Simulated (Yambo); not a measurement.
# Optical absorption of ZrS₂ with and without excitons

ZrS₂ (space group P3̄m1, No. 164), with a = 3.691 Å and c = 6.041 Å. Yambo solved the Bethe–Salpeter equation on PBE bands, whose empty ones were raised by 1.25 eV, with 3 filled and 5 empty bands. The dashed curve leaves the interaction of electron and hole out. All lines were widened by a Gaussian of 0.41 eV.

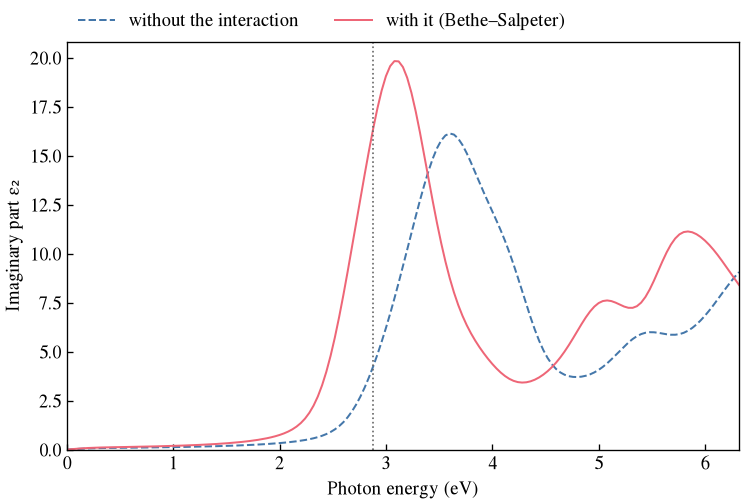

The dotted line marks the smallest vertical gap on the mesh, 2.88 eV. The run's lowest bright exciton lies at 2.75 eV, 0.13 eV below that gap: an electron and a hole bound to each other. The wide lines of the plot merge it with its neighbours. The interaction adds strength to the first part of the spectrum. The tallest peak lies at 3.1 eV with the interaction and at 3.6 eV without.

On a mesh of 12 × 12 × 8 k-points a binding energy isn't settled, but the trend is clear. All energies rest on the gap that was put in, which can be off by over 1 eV. Only the bands nearest the gap take part, so both curves lack strength, most of all at high energy.

Unless a measurement is named, the values are calculated.

Measured cost: 8 min on 4 MPI ranks of Arm Neoverse V1, shared host (Yambo, BSE, from stored screening, PBE, ZrS2, 3 atoms, k-mesh 12×12×8, cutoff 58 Ry, 5 empty bands). The earlier runs whose files it reads are not counted.
